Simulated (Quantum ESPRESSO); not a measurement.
# Bands by layer and vacuum level of bilayer T-SnBr2, part 2 of 8

Wanted: the bands by layer, the work function or ionisation potential, and valence spectra of bilayer T-SnBr2.

Quantum ESPRESSO 7.5; DFT, PBEsol, plane waves, ultrasoft GBRV pseudopotentials, scalar-relativistic (the session's first sound run).

So far, gap on the k-mesh (eV): step 2 (the crystal that the slab is cut from) 1.83.

## 3. Relaxation

System of this step: SnBr2. The cell holds 6 atoms: 4 Br and 2 Sn. Cell: a = 4.330 Å, b = 4.330 Å, c = 24.906 Å, α = 90.0°, β = 90.0°, γ = 120.0°. It derives from SnBr2. How the cell was made: sheets cut from a layered crystal; 2 sheets. Regions: L1, 1 atom (1 Br); L2, 1 atom (1 Sn); L3, 1 atom (1 Br); rest, 3 atoms (2 Br and 1 Sn). Vacuum lies along c.

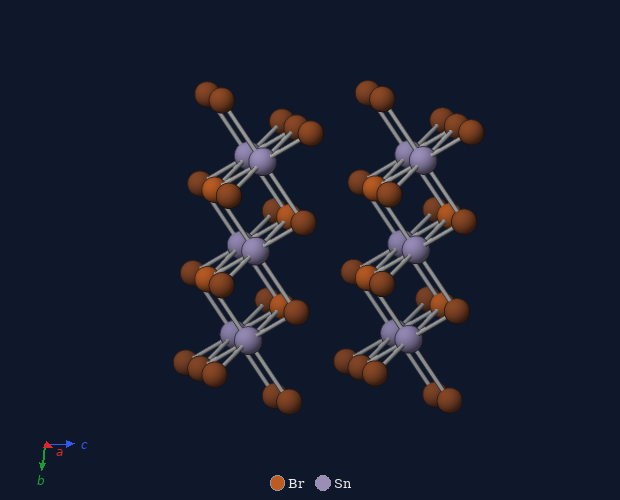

The cell of this step (bromine orange, tin purple). 1×2×1 cells are drawn. Some periodic images of atoms are drawn too.

The cut or typed positions aren't at rest, and spectra shift with geometry, so the relaxation comes first. A dispersion term is on, which sets the spacing of the sheets.

relax.in

```
&control
  calculation = 'relax'
  prefix = 'pes'
  outdir = './tmp'
  pseudo_dir = './pp'
  tprnfor = .true.
  nstep = 45
  forc_conv_thr = 0.00117
/
&system
  ibrav = 0
  nat = 6
  ntyp = 2
  ecutwfc = 40.0
  ecutrho = 200.0
  occupations = 'smearing'
  nbnd = 36
  smearing = 'fd'
  degauss = 0.00147
  vdw_corr = 'dft-d3'
  dftd3_version = 4
/
&electrons
  conv_thr = 3.6e-08
  mixing_beta = 0.3
  electron_maxstep = 120
  mixing_mode = 'local-TF'
/
&ions
/
ATOMIC_SPECIES
Br 79.9040 br_pbesol_v1.4.uspp.F.UPF
Sn 118.7100 sn_pbesol_v1.4.uspp.F.UPF
CELL_PARAMETERS angstrom
 4.329809838 0.000000000 0.000000000
 -2.164904919 3.749725313 0.000000000
 0.000000000 0.000000000 24.905507494
ATOMIC_POSITIONS crystal
Br 0.333333333 0.666666667 0.698861788
Sn 0.000000000 0.000000000 0.631695880
Br 0.666666667 0.333333333 0.564529972
Br 0.333333333 0.666666667 0.435470028
Sn 0.000000000 0.000000000 0.368304120
Br 0.666666667 0.333333333 0.301138212
K_POINTS automatic
6 6 1 0 0 0
```

Launch:

```bash
OMP_NUM_THREADS=1 mpirun -n 4 pw.x -nk 4 -in relax.in > relax.out
```

Log:

```text
[banner, memory and clock lines left out]
Program PWSCF v.7.5 starts

          URL

     Message from routine setup:
     using ibrav=0 with symmetry is DISCOURAGED, use correct ibrav instead

     G-vector sticks info

     bravais-lattice index     =            0
     lattice parameter (alat)  =       8.1822  a.u.
     unit-cell volume          =    2728.7282 (a.u.)^3
     number of atoms/cell      =            6
     number of atomic types    =            2
     number of electrons       =        56.00
     number of Kohn-Sham states=           36
     kinetic-energy cutoff     =      40.0000  Ry
     charge density cutoff     =     200.0000  Ry
     scf convergence threshold =      3.6E-08
     mixing beta               =       0.3000
     number of iterations used =            8  local-TF  mixing
     energy convergence thresh.=      1.0E-04
     force convergence thresh. =      1.2E-03
     Exchange-correlation= SLA  PW   PSX  PSC
                           (   1   4  10   8   0   0   0)
     nstep                     =           45

     celldm(1)=   8.182155  celldm(2)=   0.000000  celldm(3)=   0.000000
     celldm(4)=   0.000000  celldm(5)=   0.000000  celldm(6)=   0.000000

     crystal axes: (cart. coord. in units of alat)
               a(1) = (   1.000000   0.000000   0.000000 )
               a(2) = (  -0.500000   0.866025   0.000000 )
               a(3) = (   0.000000   0.000000   5.752102 )

     reciprocal axes: (cart. coord. in units 2 pi/alat)
               b(1) = (  1.000000  0.577350 -0.000000 )
               b(2) = (  0.000000  1.154701  0.000000 )
               b(3) = (  0.000000 -0.000000  0.173849 )

     PseudoPot. # 1 for Br read from file:
     ./pp/br_pbesol_v1.4.uspp.F.UPF
     Pseudo is Ultrasoft + core correction, Zval =  7.0
     Generated by new atomic code, or converted to UPF format
     Using radial grid of  879 points,  6 beta functions with:
                l(1) =   0
                l(2) =   0
                l(3) =   1
                l(4) =   1
                l(5) =   2
                l(6) =   2
     Q(r) pseudized with  8 coefficients,  rinner =    1.200   1.200   1.200
                                                       1.200   1.200

     PseudoPot. # 2 for Sn read from file:
     ./pp/sn_pbesol_v1.4.uspp.F.UPF
     Pseudo is Ultrasoft + core correction, Zval = 14.0
     Generated by new atomic code, or converted to UPF format
     Using radial grid of  891 points,  6 beta functions with:
                l(1) =   0
                l(2) =   0
                l(3) =   1
                l(4) =   1
                l(5) =   2
                l(6) =   2
     Q(r) pseudized with  8 coefficients,  rinner =    1.350   1.350   1.350
                                                       1.350   1.350

     atomic species   valence    mass     pseudopotential
     Br                7.00    79.90400     Br( 1.00)
     Sn               14.00   118.71000     Sn( 1.00)

     12 Sym. Ops., with inversion, found

   Cartesian axes

     site n.     atom                  positions (alat units)
         1        Br     tau(   1) = (  -0.0000000   0.5773503   4.0199242  )
         2        Sn     tau(   2) = (   0.0000000   0.0000000   3.6335791  )
         3        Br     tau(   3) = (   0.5000000   0.2886751   3.2472339  )
         4        Br     tau(   4) = (  -0.0000000   0.5773503   2.5048680  )
         5        Sn     tau(   5) = (   0.0000000   0.0000000   2.1185228  )
         6        Br     tau(   6) = (   0.5000000   0.2886751   1.7321777  )

     DFT-D3 Dispersion Correction (3-body terms):
       Reference C6 values for interpolation:

         atom   Coordination number   C6
         Br         0.000           334.26
         Br         0.997           338.48
         Sn         0.000          1255.14
         Sn         0.951          1084.09
         Sn         1.950          1010.83
         Sn         2.926           818.29
         Sn         3.912           672.20

       Values used:

         atom   Coordination number  R0_AB[au]  C6      C8
         Br         2.306            3.181    338.47  21401.43
         Sn         4.597            3.957    672.22  84370.63
         Br         2.364            3.181    338.47  21401.43
         Br         2.364            3.181    338.47  21401.43
         Sn         4.597            3.957    672.22  84370.63
         Br         2.306            3.181    338.47  21401.43

         Molecular C6 ( Ry / a.u.^6 ) =     15690.29

     number of k points=     7  Fermi-Dirac smearing, width (Ry)=  0.0015
                       cart. coord. in units 2pi/alat
        k(    1) = (   0.0000000   0.0000000   0.0000000), wk =   0.0555556
        k(    2) = (   0.0000000   0.1924501   0.0000000), wk =   0.3333333
        k(    3) = (   0.0000000   0.3849002   0.0000000), wk =   0.3333333
        k(    4) = (   0.0000000  -0.5773503   0.0000000), wk =   0.1666667
        k(    5) = (   0.1666667   0.2886751   0.0000000), wk =   0.3333333
        k(    6) = (   0.1666667   0.4811252   0.0000000), wk =   0.6666667
        k(    7) = (   0.3333333   0.5773503   0.0000000), wk =   0.1111111

     Dense  grid:   130459 G-vectors     FFT dimensions: (  40,  40, 216)

     Smooth grid:    93489 G-vectors     FFT dimensions: (  36,  36, 192)

     Initial potential from superposition of free atoms

     starting charge      53.9998, renormalised to      56.0000

     negative rho (up, down):  2.627E-04 0.000E+00
     Starting wfcs are   34 randomized atomic wfcs +    2 random wfcs

     per-process dynamical memory:   106.1 Mb

     Self-consistent Calculation

     iteration #  1     ecut=    40.00 Ry     beta= 0.30
     Davidson diagonalization with overlap
     ethr =  1.00E-02,  avg # of iterations =  7.3

     Threshold (ethr) on eigenvalues was too large:
     Diagonalizing with lowered threshold

     Davidson diagonalization with overlap
     ethr =  9.54E-04,  avg # of iterations =  1.9

     negative rho (up, down):  2.453E-04 0.000E+00

     total energy              =    -480.43852054 Ry
     estimated scf accuracy    <       0.57002350 Ry

     iteration #  2     ecut=    40.00 Ry     beta= 0.30
     Davidson diagonalization with overlap
     ethr =  1.02E-03,  avg # of iterations =  1.4

     negative rho (up, down):  1.486E-03 0.000E+00

     total energy              =    -480.13372111 Ry
     estimated scf accuracy    <       0.41214934 Ry

     iteration #  3     ecut=    40.00 Ry     beta= 0.30
     Davidson diagonalization with overlap
     ethr =  7.36E-04,  avg # of iterations =  2.4

[...]
k = 0.3333 0.5774 0.0000 ( 11700 PWs)   bands (ev):

[...]
3.0831   3.1526   5.6231   6.2605

     the Fermi energy is    -0.7053 ev

!    total energy              =    -480.26197761 Ry
[...]
smearing contrib. (-TS)   =      -0.00000000 Ry
     internal energy E=F+TS    =    -480.26197761 Ry

     The total energy is F=E-TS. E is the sum of the following terms:
     one-electron contribution =   -1637.97438038 Ry
     hartree contribution      =     835.76152296 Ry
     xc contribution           =    -163.58651202 Ry
     ewald contribution        =     485.61261023 Ry
     DFT-D3 Dispersion         =      -0.07521840 Ry

     convergence has been achieved in  14 iterations

[...]
Forces acting on atoms (cartesian axes, Ry/au):

[...]
atom    5 type  2   force =     0.00000000    0.00000000    0.00169747
     atom    6 type  1   force =     0.00000000    0.00000000   -0.00031602

     Total force =     0.004198     Total SCF correction =     0.000018
     Energy error            =      1.6E-04 Ry
     Gradient error          =      2.4E-03 Ry/Bohr

     number of scf cycles    =  14
     number of bfgs steps    =  13

     energy             old  =    -480.2618165072 Ry
     energy             new  =    -480.2619776082 Ry

     CASE: energy            _new < energy            _old

     new trust radius        =       0.0393133940 bohr
     new conv_thr            =       0.0000000006 Ry

ATOMIC_POSITIONS (crystal)
[...]
Sn               0.0000000000        0.0000000000        0.3708454308
Br               0.6666666670        0.3333333330        0.3059215688

     XML data file
     NEW-OLD atomic charge density approx. for the potential

[...]
per-process dynamical memory:   121.6 Mb

     Self-consistent Calculation

[...]
total energy              =    -480.26221290 Ry
[...]
iteration #  8     ecut=    40.00 Ry     beta= 0.30
     Davidson diagonalization with overlap
     ethr =  5.40E-09,  avg # of iterations =  3.7

[...]
total energy              =    -480.26221802 Ry
     estimated scf accuracy    <       0.00000195 Ry

     iteration #  9     ecut=    40.00 Ry     beta= 0.30
     Davidson diagonalization with overlap
     ethr =  3.48E-09,  avg # of iterations =  5.0

     negative rho (up, down):  6.078E-05 0.000E+00

     total energy              =    -480.26221838 Ry
     estimated scf accuracy    <       0.00000025 Ry

     iteration # 10     ecut=    40.00 Ry     beta= 0.30
     Davidson diagonalization with overlap
     ethr =  4.52E-10,  avg # of iterations =  6.7

     negative rho (up, down):  5.336E-05 0.000E+00

     total energy              =    -480.26221865 Ry
     estimated scf accuracy    <       0.00000013 Ry

     iteration # 11     ecut=    40.00 Ry     beta= 0.30
     Davidson diagonalization with overlap
     ethr =  2.33E-10,  avg # of iterations =  1.6

     negative rho (up, down):  9.923E-05 0.000E+00

     total energy              =    -480.26221875 Ry
     estimated scf accuracy    <       0.00000008 Ry

     iteration # 12     ecut=    40.00 Ry     beta= 0.30
     Davidson diagonalization with overlap
     ethr =  1.42E-10,  avg # of iterations =  3.7

     negative rho (up, down):  1.010E-04 0.000E+00

     total energy              =    -480.26221879 Ry
     estimated scf accuracy    <          3.5E-09 Ry

     iteration # 13     ecut=    40.00 Ry     beta= 0.30
     Davidson diagonalization with overlap
     ethr =  6.20E-12,  avg # of iterations = 12.3

     negative rho (up, down):  1.015E-04 0.000E+00

     total energy              =    -480.26221881 Ry
     estimated scf accuracy    <          3.1E-09 Ry

     iteration # 14     ecut=    40.00 Ry     beta= 0.30
     Davidson diagonalization with overlap
     ethr =  5.45E-12,  avg # of iterations =  1.0

     negative rho (up, down):  1.013E-04 0.000E+00

     total energy              =    -480.26221880 Ry
     estimated scf accuracy    <          3.5E-09 Ry

     iteration # 15     ecut=    40.00 Ry     beta= 0.30
     Davidson diagonalization with overlap
     ethr =  5.45E-12,  avg # of iterations =  2.0

     negative rho (up, down):  1.033E-04 0.000E+00

     End of self-consistent calculation

          k = 0.0000 0.0000 0.0000 ( 11633 PWs)   bands (ev):

[...]
2.1986   2.1986   4.4473   4.5876

          k = 0.0000 0.1925 0.0000 ( 11646 PWs)   bands (ev):

[...]
2.3828   2.4613   4.7566   4.8835

          k = 0.0000 0.3849 0.0000 ( 11660 PWs)   bands (ev):

[...]
2.8679   2.9988   4.7529   5.0555

          k = 0.0000-0.5774 0.0000 ( 11686 PWs)   bands (ev):

[...]
3.0876   3.3635   4.4823   4.8343

          k = 0.1667 0.2887 0.0000 ( 11646 PWs)   bands (ev):

[...]
2.8435   2.8588   5.2301   5.2308

          k = 0.1667 0.4811 0.0000 ( 11672 PWs)   bands (ev):

   -21.9949 -21.9949 -21.9827 -21.9827 -21.9784 -21.9783 -21.9701 -21.9701
   -21.9624 -21.9624 -15.3800 -15.3585 -15.2414 -15.2205  -7.7569  -7.7480
    -5.0072  -4.8360  -4.4986  -4.3850  -3.9912  -3.9152  -3.3085  -3.1449
    -2.9609  -2.9057  -1.5730  -1.5047   2.0136   2.1303   2.6614   2.7875
     3.0414   3.2193   4.9338   5.3348

          k = 0.3333 0.5774 0.0000 ( 11700 PWs)   bands (ev):

   -21.9895 -21.9895 -21.9894 -21.9894 -21.9767 -21.9766 -21.9666 -21.9666
   -21.9666 -21.9666 -15.2691 -15.2691 -15.2681 -15.2681  -7.8013  -7.7784
    -4.8481  -4.8481  -4.6791  -4.6791  -4.4081  -4.2666  -3.2343  -3.2343
    -2.9409  -2.9409  -1.4860  -1.2886   2.4944   2.4944   2.8118   2.8118
     3.0856   3.1590   5.6184   6.2589

     the Fermi energy is    -0.7055 ev

!    total energy              =    -480.26221881 Ry
     estimated scf accuracy    <          3.6E-10 Ry
     smearing contrib. (-TS)   =      -0.00000000 Ry
     internal energy E=F+TS    =    -480.26221881 Ry

     The total energy is F=E-TS. E is the sum of the following terms:
     one-electron contribution =   -1649.82718252 Ry
     hartree contribution      =     841.69257117 Ry
     xc contribution           =    -163.58943377 Ry
     ewald contribution        =     491.53730773 Ry
     DFT-D3 Dispersion         =      -0.07548143 Ry

     convergence has been achieved in  15 iterations

     negative rho (up, down):  1.033E-04 0.000E+00

     Forces acting on atoms (cartesian axes, Ry/au):

     atom    1 type  1   force =     0.00000000    0.00000000    0.00070475
     atom    2 type  2   force =     0.00000000   -0.00000000   -0.00202941
     atom    3 type  1   force =    -0.00000000   -0.00000000   -0.00247323
     atom    4 type  1   force =     0.00000000    0.00000000    0.00247323
     atom    5 type  2   force =    -0.00000000    0.00000000    0.00202941
     atom    6 type  1   force =    -0.00000000   -0.00000000   -0.00070475

     Total force =     0.004633     Total SCF correction =     0.000128
     Energy error            =      2.4E-04 Ry
     Gradient error          =      2.5E-03 Ry/Bohr

     number of scf cycles    =  15
     number of bfgs steps    =  14

     energy             old  =    -480.2619776082 Ry
     energy             new  =    -480.2622188101 Ry

     CASE: energy            _new < energy            _old

     new trust radius        =       0.0589700910 bohr
     new conv_thr            =       0.0000000008 Ry

ATOMIC_POSITIONS (crystal)
Br               0.3333333330        0.6666666670        0.6928254702
Sn              -0.0000000000        0.0000000000        0.6280645918
Br               0.6666666670        0.3333333330        0.5629952799
Br               0.3333333330        0.6666666670        0.4370047201
Sn               0.0000000000        0.0000000000        0.3719354082
Br               0.6666666670        0.3333333330        0.3071745298

     XML
```

Wall time 11 min (4 MPI ranks of AMD EPYC 9R14 (Zen 4), shared host); 45 min of CPU time.

Step by step:

| step | energy less that of the first step (eV) | largest force (eV/Å) |
| --- | --- | --- |
| 1 | 0.0000 | 0.1872 |
| 2 | -0.0021 | 0.1762 |
| 3 | -0.0041 | 0.1635 |
| 4 | -0.0069 | 0.1450 |
| 5 | -0.0103 | 0.1176 |
| 6 | -0.0137 | 0.0766 |
| 7 | -0.0156 | 0.0493 |
| 8 | -0.0158 | 0.0516 |
| 9 | -0.0160 | 0.0534 |
| 10 | -0.0164 | 0.0545 |
| 11 | -0.0170 | 0.0563 |
| 12 | -0.0180 | 0.0579 |
| 13 | -0.0194 | 0.0600 |
| 14 | -0.0216 | 0.0621 |
| 15 | -0.0249 | 0.0636 |
| 16 | -0.0297 | 0.0646 |
| 17 | -0.0362 | 0.0730 |
| 18 | -0.0441 | 0.0869 |
| 19 | -0.0487 | 0.1057 |
| 20 | -0.0493 | 0.0918 |
| 21 | -0.0505 | 0.0633 |
| 22 | -0.0517 | 0.0085 |

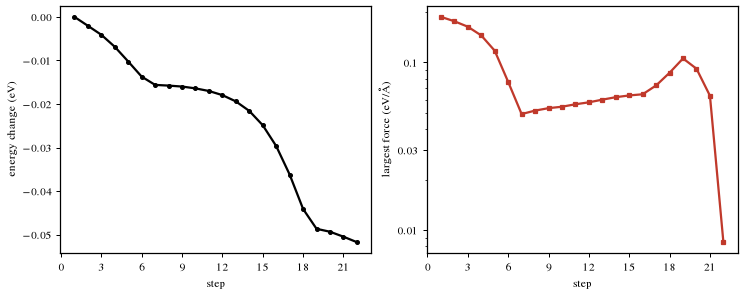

Energy and largest force along the relaxation.

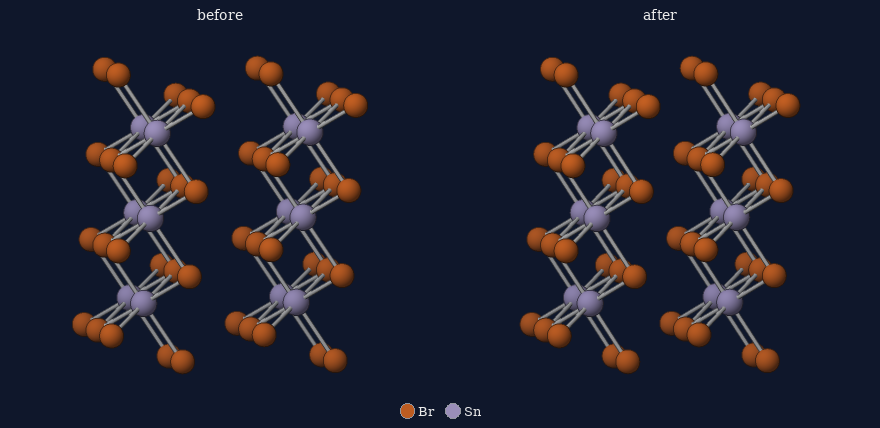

The structure before and after the relaxation, drawn at the same scale.

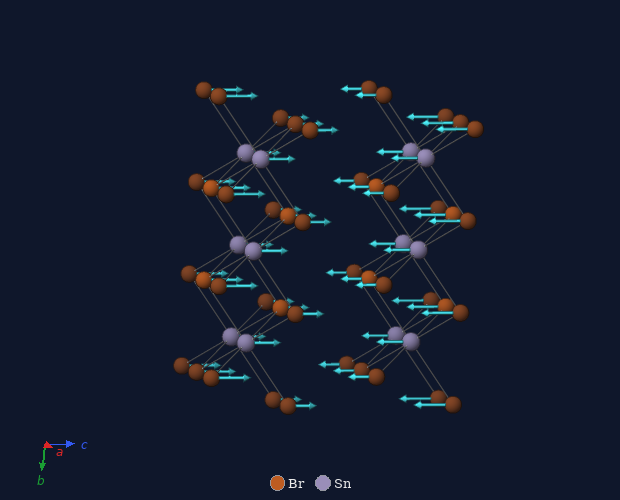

Displacements in the relaxation, exaggerated; the longest in the cell stands for 0.33 Å. 1×2×1 cells are drawn. Some periodic images of atoms are drawn too.

The atoms that moved most (Å):

| atom | dx | dy | dz | length |
| --- | --- | --- | --- | --- |
| Br6 | 0.000 | 0.000 | 0.334 | 0.334 |
| Br1 | 0.000 | 0.000 | -0.334 | 0.334 |
| Sn2 | 0.000 | 0.000 | -0.281 | 0.281 |
| Sn5 | 0.000 | 0.000 | 0.281 | 0.281 |
| Br3 | 0.000 | 0.000 | -0.223 | 0.223 |
| Br4 | 0.000 | 0.000 | 0.223 | 0.223 |

The relaxed structure:

```xyz
6
Lattice="4.3298 0.0000 0.0000 -2.1649 3.7497 0.0000 0.0000 0.0000 24.9055" Properties=species:S:1:pos:R:3
Br    0.0000    2.4998   17.0719
Sn    0.0000    0.0000   15.4519
Br    2.1649    1.2499   13.8370
Br    0.0000    2.4998   11.0685
Sn    0.0000    0.0000    9.4536
Br    2.1649    1.2499    7.8337
```

This step gave:

```
free energy       : -6534.3272 eV
Fermi energy      : -0.7120 eV
gap on the k-mesh : 1.730 eV
```

The relaxation ends 8.6 meV an atom lower, with a largest force of 0.0085 eV/Å.

(Part 2 of 8 ends here.)

[Logs are printed without paths, hosts, clocks, repeated set-up lines and the standing remarks that a program may print on its own settings, such as how far it seeks lower states.]

[Hosts, paths, dates, database ids (printed as entryN), source tags and the programs' standing remarks are cut or masked in the printed files.]

[Maps of the electrostatic potential energy from the unnamed code leave out the sawtooth potential of an applied field or a dipole correction, so their vacuum need not be flat; work functions include it.]
